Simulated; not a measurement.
# Energy cuts through the bands of monolayer LuBrO

A single sheet of LuBrO, cut from the crystal (space group P4/nmm), with relaxed atoms (a = 3.765 Å in the plane). On the left, the states along lines of the zone; on the right, cuts at fixed wave vector, each scaled to its own maximum. Taken from an r²SCAN calculation by the program (a plane-wave cutoff of 500 eV and 8 × 8 × 1 k-points). Zero is the highest filled state on the path.

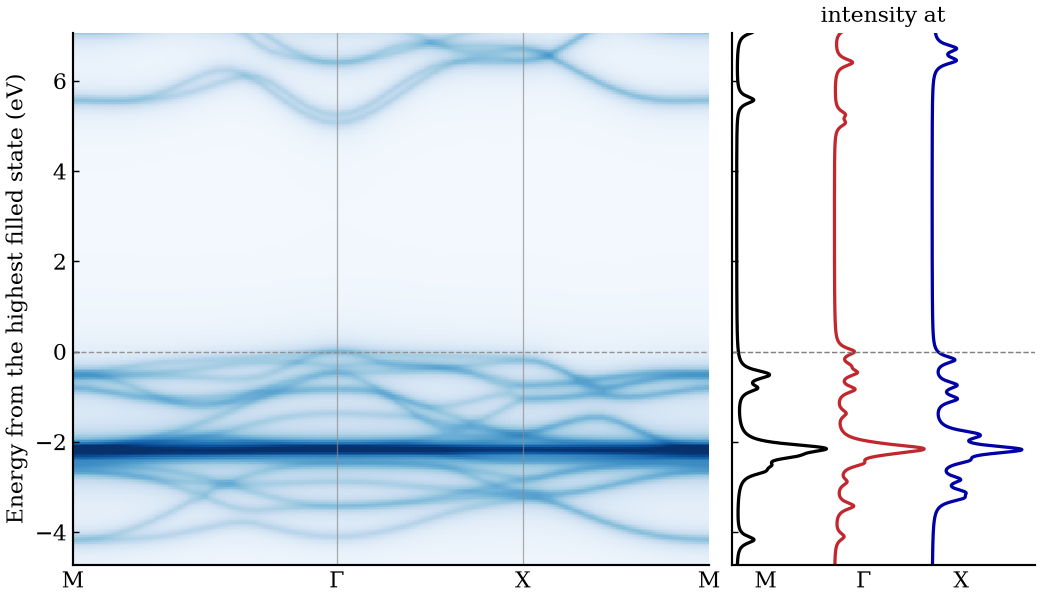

The gap on the path is 5.07 eV and direct, at Γ. Read downwards, the filled peaks at X begin at −0.18 and −0.75 eV.

For this picture levels are drawn 200 meV wide (full width at half height), and joined by number between the computed points, so a crossing can look like a narrow gap; dark means much weight. No photoemission matrix elements are included. Photoemission itself sees only the part below zero. Whether LuBrO takes this crystal structure at room conditions isn't tested here. Gaps from this functional are too small as a rule. Spin–orbit coupling is left out; a second run with it takes the gap on the mesh from 5.07 to 4.93 eV.

Cost of the run (SCF, states at listed k-points, fields at the nuclei and DOS, r2SCAN, LuBrO, 6 atoms, k-mesh 8×8×1, cutoff 500 eV): 18 s of wall time on 4 threads of Intel Xeon Platinum 8375C at 2.90GHz (Ice Lake), shared host.
